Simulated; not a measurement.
## Single-point calculation, with input and output: SnH3O2 (charge −1)

- system: SnH3O2, charge −1
- method: RKS PBE-D4/def2-TZVPPD

The geometry is a minimum found at another level. The geometry comes from this level: PBE0-D4/def2-TZVPD.

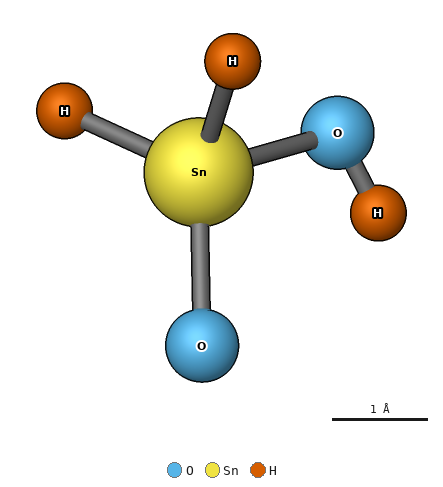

*The structure as given in the input (ball-and-stick view, seen at a tilt). Sticks mark near contacts.*

**The input**
```yaml
crystal:
  periodic: [false, false, false]
  atoms:
    - {symbol: O, position_ang: [-1.737982, -0.084028, 0.992651]}
    - {symbol: Sn, position_ang: [-0.393755, 0.153712, -0.289190]}
    - {symbol: O, position_ang: [1.407252, -0.369818, 0.500421]}
    - {symbol: H, position_ang: [-0.426676, -0.831502, -1.739474]}
    - {symbol: H, position_ang: [-0.052715, 1.774861, -0.864125]}
    - {symbol: H, position_ang: [1.203886, -0.643234, 1.399707]}
basis:
  gaussian: {orbitals: "def2-TZVPPD.json"}
total_charge: -1
hamiltonian: {xc: pbe, dispersion: d4}
```

Hardware: 2 threads of Arm Neoverse V2, 23 GiB of memory available, shared host.

Command:
```bash
dft run in.yaml --threads 2 --pin off --events-out ev --progress --plain --max-ram 4352MiB
```

**Output**
```
Functional definition: PBE
  name "PBE"
  cite "Perdew, Burke & Ernzerhof, Phys. Rev. Lett. 77, 3865 (1996) doi:10.1103/PhysRevLett.77.3865"
  parent pbe
  parameter kappa = 0.804
  parameter beta = 0.06672455060314922
  exchange = pbe_x(kappa = kappa, mu = beta*pi^2/3)
  correlation = pbe_c(beta = beta)
949 factors; their error is unknown
mean field evaluation 1: about -9968.7592 eV, gradient 4.7e1 eV
mean field evaluation 2: about -9875.2548 eV, gradient 1.8e2 eV
mean field evaluation 4: about -9972.6683 eV, gradient 1.3e1 eV
mean field evaluation 8: about -9973.0070 eV, gradient 2.6e-1 eV
mean field evaluation 16: about -9972.9998 eV, gradient 7.6e-4 eV
mean field -9972.99979824 eV, -366.5009826433 hartree, gradient 4.5e-5 eV, S^2 0.000000; 0 other end points of the search recorded, 0 dependent functions left out
reference -9972.99984859 eV, -366.5009844937 hartree; 21, 21 occupied and 166, 166 virtual orbitals, 949 factors
Total energy: -9973.11688647 eV, -366.5052855565 hartree
```

**Key numbers**

- outcome: converged
- total energy: −9973.1169 eV
- mean-field energy: −9972.9998 eV
- dispersion energy: −0.1170 eV
- SCF solution under orbital rotations: stable
- wall time: 2.2 s (CPU time 4.2 s)
- peak memory: 0.19 GiB
